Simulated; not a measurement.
# Counting the atoms in a cell of Mg₂Sn

Mg₂Sn, cubic, space group Fm3̄m (No. 225); a = 6.817 Å. This is the relaxed structure, by PBE.

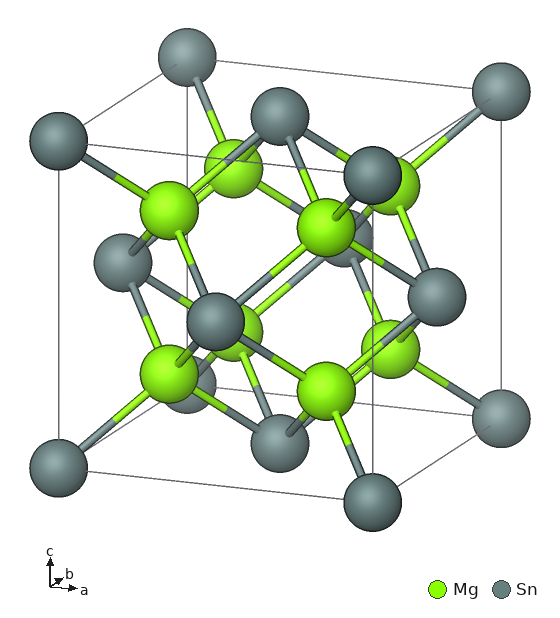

An atom on a face belongs half to this cell, one on an edge a quarter and one at a corner an eighth, since the neighbouring cells share it. That gives:

| element | place | drawn | share of each | atoms |
| --- | --- | --- | --- | --- |
| Mg | inside | 8 | 1 | 8 |
| Sn | at a corner | 8 | 1/8 | 1 |
| Sn | on a face | 6 | 1/2 | 3 |

So the cell holds 8 Mg and 4 Sn, which is four formula units of Mg₂Sn.

Its volume is 316.75 Å³ and the atoms in it weigh 669.28 u, so the density is 669.28 × 1.6605 / 316.75 = 3.51 g/cm³.

Run time: 4.8 s on 8 threads of AMD EPYC 7B13 (Zen 3), shared host (cell relaxation, PBE, Mg2Sn, 3 atoms, k-mesh 14×14×14, cutoff 420 eV).
